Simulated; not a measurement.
Single-point calculation of PtPb

- system: PtPb (P6₃/mmc, 4 atoms in the cell)
- method: DFT r2SCAN, scalar-relativistic, plane waves, PAW, no spin polarisation

The structure derives from an entry of the Crystallography Open Database. Figures and captions count atoms from 1; the log counts them from 0 in places.

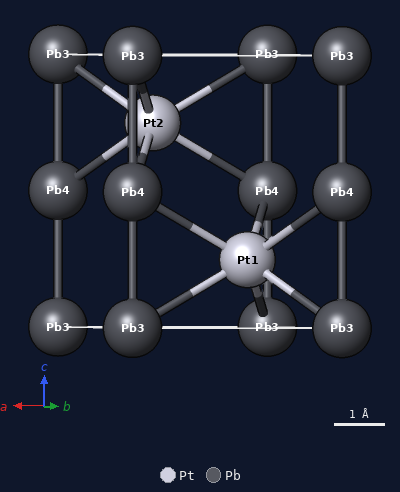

**Figure 1.** The input geometry (ball-and-stick view of the cell of the calculation, seen at an oblique angle; atoms are numbered from 1 in the order of the input). An atom can appear more than once, as a periodic image.

Input
```yaml
crystal:
  lattice:
    - [4.2500008807, 0.0, 0.0]
    - [-2.1250004404, 3.6806087288, 0.0]
    - [0.0, 0.0, 5.456]
  atoms:
    - { symbol: Pt, position: [0.3333333333, 0.6666666667, 0.25] }
    - { symbol: Pt, position: [0.6666666667, 0.3333333333, 0.75] }
    - { symbol: Pb, position: [0.0, 0.0, 0.0] }
    - { symbol: Pb, position: [0.0, 0.0, 0.5] }
basis:
  ecutwfc: 500
kpoints:
  mp_grid: { grid: [6, 6, 4] }
hamiltonian:
  xc: r2scan
scf:
  occupations: { method: gaussian, width: 0.1 }
output:
  forces: true
  stress: true
  eigenvalues: true
```

Hardware: 1 thread of Arm Neoverse V2, 24 GiB of memory available, shared host.

Command:
```bash
dft run input.yaml --threads 1 --pin off --max-ram 2560MiB --backend cpu --events-out ev --progress --plain --runs-dir out
```

Log
```
Engine: dft, aarch64-unknown-linux-gnu
Pseudopotentials: kind: paw
Pseudopotential: Pt, paw, valence charge 18, recommended cutoff 500 eV (meta_gga), Pt.paw
Pseudopotential: Pb, paw, valence charge 14, recommended cutoff 500 eV (meta_gga), Pb.paw
Functional definition: r2SCAN
  parameter k0 = 0.174
  parameter k1 = 0.065
  parameter a1 = 4.9479
  exchange = r2scan_x(k0 = k0, k1 = k1, a1 = a1)
  correlation = r2scan_c
Crystal: 4 atoms, lattice volume = 85.346 Å³
Basis set: ecut = 500 eV, 2197 PW (Γ), exchange–correlation on 128×128×160 points (64 copies of the dense FFT grid, shifted against one another)
Bands: 39, of which v1, the nominal top of the filled ones, is band 32 counted from 1 (31 counted from 0)
Symmetry: 24 space group operations
Space group: P63/mmc (ITA 194), of the structure as read, at distance tolerance 4.4e-5 Å
k-points: 21 of 144
Non-local potential: Pt, projectors of the file, l = 0: 3, l = 1: 2, l = 2: 2, l = 3: 1
Non-local potential: Pb, projectors of the file, l = 0: 2, l = 1: 2, l = 2: 2, l = 3: 2
PAW form: soft (Blöchl's): semilocal exchange-correlation on the pseudo side does not see the compensation charge
PAW frozen core: Pt, regenerated for the run's functional (the file was generated under x = pbe(κ = 0.804, μ = 0.2195149727645171), c = pbe(β = 0.06672455060314922))
PAW frozen core: Pb, regenerated for the run's functional (the file was generated under x = pbe(κ = 0.804, μ = 0.2195149727645171), c = pbe(β = 0.06672455060314922))
PAW one-centre angular grid: Pt, 590 points (default); XC on 160 Gauss nodes
PAW one-centre angular grid: Pb, 590 points (default); XC on 160 Gauss nodes
Initial density: superposition of atomic densities (neutral atoms: chi_scale 0, normalization atom), corrected by the library's trained network
Initial wavefunctions: pseudopotential atomic-orbital guess
Functional: x = r2scan, c = r2scan; τ floored in thin density (d = 2e-4 eV/Å³)
SCF iter   1: F=—  HF=-48913.650842 eV  |F-HF|=—  |Δ(HF+E_count)|=         —  Δρ=1.32e-2  dr2=2.06e-1  dr2_τ=4.39e-2  ethr=1.77e-3  ⟨swp⟩=8.5  Hψ=3640  notcnv=0  defer=3
preconditioner: auto → LDOS  [insulator: Δε(μ)=0.167 eV  Ē_g=14.476 eV  σ=0.100 eV  W_gap=0.74  n_scr=22 (ndim 8)  ℏωp=27.8 eV  f_vac=0.013  D(μ)=1.67/eV (n_scr^D=8)  ε∞_Penn≈4.7  β→1.0]
SCF iter   2: F=—  HF=-48913.660624 eV  |F-HF|=—  |Δ(HF+E_count)|=   9.78e-3  Δρ=1.05e-2  dr2=9.71e-2  dr2_τ=2.68e-2  ethr=3.21e-4  ⟨swp⟩=3.0  Hψ=1808  notcnv=0  defer=34
SCF iter   3: F=—  HF=-48913.641478 eV  |F-HF|=—  |Δ(HF+E_count)|=   1.91e-2  Δρ=1.41e-3  dr2=2.89e-3  dr2_τ=2.13e-4  ethr=1.52e-4  ⟨swp⟩=3.0  Hψ=1608  notcnv=0  defer=13
automatic band count: iteration 3 solves 38 bands in place of 39: the levels show a gap, and the empty bands left out lie too high to hold charge; the band table lists the bands solved (type scf.n_extra_bands for more)
SCF iter   4: F=—  HF=-48913.641272 eV  |F-HF|=—  |Δ(HF+E_count)|=   2.06e-4  Δρ=2.44e-4  dr2=3.73e-5  dr2_τ=4.70e-6  ethr=4.51e-6  ⟨swp⟩=2.1  Hψ=1025  notcnv=0  defer=13
SCF iter   5: F=—  HF=-48913.641293 eV  |F-HF|=—  |Δ(HF+E_count)|=   2.04e-5  Δρ=7.65e-5  dr2=4.92e-6  dr2_τ=5.86e-7  ethr=5.82e-8  ⟨swp⟩=2.1  Hψ=1293  notcnv=0  defer=13
SCF iter   6: F=—  HF=-48913.641293 eV  |F-HF|=—  |Δ(HF+E_count)|=   2.30e-7  Δρ=1.35e-5  dr2=1.44e-7  dr2_τ=1.41e-8  ethr=7.69e-9  ⟨swp⟩=2.0  Hψ=1290  notcnv=0  defer=13
SCF iter   7: F=-48913.641293 eV  HF=-48913.641293 eV  |F-HF|=1.99e-9  |Δ(HF+E_count)|=   4.11e-8  Δρ=1.71e-6  dr2=1.26e-9  dr2_τ=2.59e-10  ethr=1.56e-10  ⟨swp⟩=9.2  Hψ=3585  notcnv=0
SCF 1 converged in 7 iterations: F = -48913.641293 eV  dr2 = 1.26e-9
  greatest PAW one-centre occupation: 1.000 electrons in one spin orbital (limit 2), on the Pt atom at site 1 (counted from 0), in its partial waves of l = 0
SCF converged after 7 iterations
Free energy (F): -48913.641293 eV
Harris-Foulkes:  -48913.641293 eV  (|F-HF|=1.99e-9)
Internal energy: -48913.631768 eV  (E = F + TS)
E sigma→0 (E₀):  -48913.636530 eV
Entropy (-TS):   -0.009525 eV (-2.381 meV/atom)
Fermi energy:    15.755320 eV
--- Per-component energies (eV) ---
  E_band       = -503.644254
  E_kinetic    = 1872.573523
  E_local      = -5889.568508  (includes V_loc(G=0)·N_el)
  E_nonlocal   = 1112.297298
  E_hartree    = 2304.447073
  E_xc         = -916.918771
  E_vxc        = -966.876292  (∫ρ·V_xc dr)
  E_paw        = -39841.708852  (= ΣΔE_a)
  E_vpaw       = -1305.844817  (= ΣTr[D̂ρ^β])
  E_aug_tail   = 0.000335  (compensation charges beyond the density's cutoff)
  E_vtau       = 64.879367  (kinetic-family band-sum trace: ∫τ·v_τ [+ j·A + Jᵃ·Aᵃ] dr)
  E_ewald      = -7556.221881
  E_core_change = 1.468016  (= ΣΔE_core)
  E_smearing   = -0.009525  (= −TS)
  E_closure    = -0.000000  (closes the sum)
  Σ components = -48913.641293   (vs F -48913.641293, Δ=0.00e0)
--- Forces (eV/Å), atoms counted from 1 ---
  atom   1  Pt     0.00000000     0.00000000     0.00000000
  atom   2  Pt    -0.00000000    -0.00000000     0.00000000
  atom   3  Pb    -0.00000000     0.00000000     0.00000000
  atom   4  Pb    -0.00000000     0.00000000     0.00000000
  max |Σ_I F_I| component: 1.39e-17 eV/Å
--- Stress (GPa, compression-positive) ---
        3.376739       0.000000      -0.000000
        0.000000       3.376739       0.000000
       -0.000000       0.000000      31.889620
  P = ⅓ Tr σ = 12.8810 GPa (128.810 kbar)
--- Band table (eV; the first three rows and the last of 21) ---
  k-point 0: bands = ["-84.0957", "-84.0953", "-37.8272", "-37.8272", "-37.8221", "-37.8221", "-37.7386", "-37.7240", "-3.3822", "-2.6086", "-2.6086", "-2.0401", "-2.0401", "-1.9924", "-1.9924", "-1.7437", "-1.7437", "-1.4439", "2.9966", "8.9695", "9.1971", "11.2231", "11.2231", "12.8593", "12.8593", "12.9085", "12.9085", "12.9156", "12.9156", "13.2056", "14.2330", "17.9614", "19.1719", "19.1719", "21.4121", "21.5622", "21.5623", "21.9831"]
  k-point 1: bands = ["-84.0956", "-84.0953", "-37.8265", "-37.8265", "-37.8228", "-37.8228", "-37.7364", "-37.7261", "-3.1000", "-2.4948", "-2.4948", "-2.0293", "-2.0293", "-2.0137", "-2.0137", "-1.8663", "-1.8663", "-1.7239", "3.3373", "6.3620", "11.3443", "11.3443", "11.6666", "12.2557", "12.2557", "13.0750", "13.0750", "13.1318", "13.4194", "13.4194", "15.2576", "18.0097", "19.1921", "19.1921", "20.2276", "20.3135", "20.3135", "23.2154"]
  k-point 2: bands = ["-84.0955", "-84.0955", "-37.8246", "-37.8246", "-37.8246", "-37.8246", "-37.7313", "-37.7313", "-2.4112", "-2.4112", "-2.2139", "-2.2139", "-2.2139", "-2.2139", "-1.9978", "-1.9978", "-1.9978", "-1.9978", "4.4190", "4.4190", "11.6991", "11.6991", "11.6991", "11.6991", "12.7768", "12.7768", "13.4451", "13.4451", "13.4451", "13.4451", "17.8631", "17.8631", "19.4396", "19.4396", "19.4396", "19.4396", "19.7306", "19.7306"]
  k-point 20: bands = ["-84.0954", "-84.0954", "-37.8259", "-37.8259", "-37.8259", "-37.8259", "-37.7308", "-37.7308", "-2.3899", "-2.3899", "-2.2442", "-2.2442", "-2.1970", "-2.1970", "-1.9735", "-1.9735", "-1.9664", "-1.9664", "5.6325", "5.6325", "10.5080", "10.5080", "12.4964", "12.4964", "12.6530", "12.6530", "13.1622", "13.1622", "13.6032", "13.6032", "14.5284", "14.5284", "14.6676", "14.6676", "20.8835", "20.8835", "24.4940", "24.4940"]
```

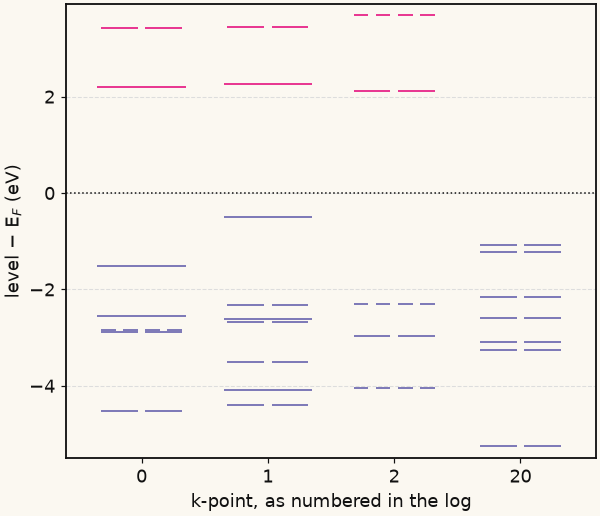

**Figure 2.** Kohn–Sham levels near the Fermi level (dotted) at the few k-points that the log prints; levels within 0.02 eV of each other stand side by side. The system is metallic on the full mesh.

Summary

- outcome: converged
- space group (tolerance 0.01 Å): P6₃/mmc (194)
- electrons treated: 64
- free energy: −48913.6413 eV
- Fermi energy: 15.755 eV
- gap on the k-point mesh: none (metallic)
- pressure: 12.88 GPa
- largest force (length of the vector): under 0.001 eV/Å
- wall time: 10 s
- peak memory: 0.56 GiB

Spin–orbit coupling is left out, which matters for Pb and Pt.
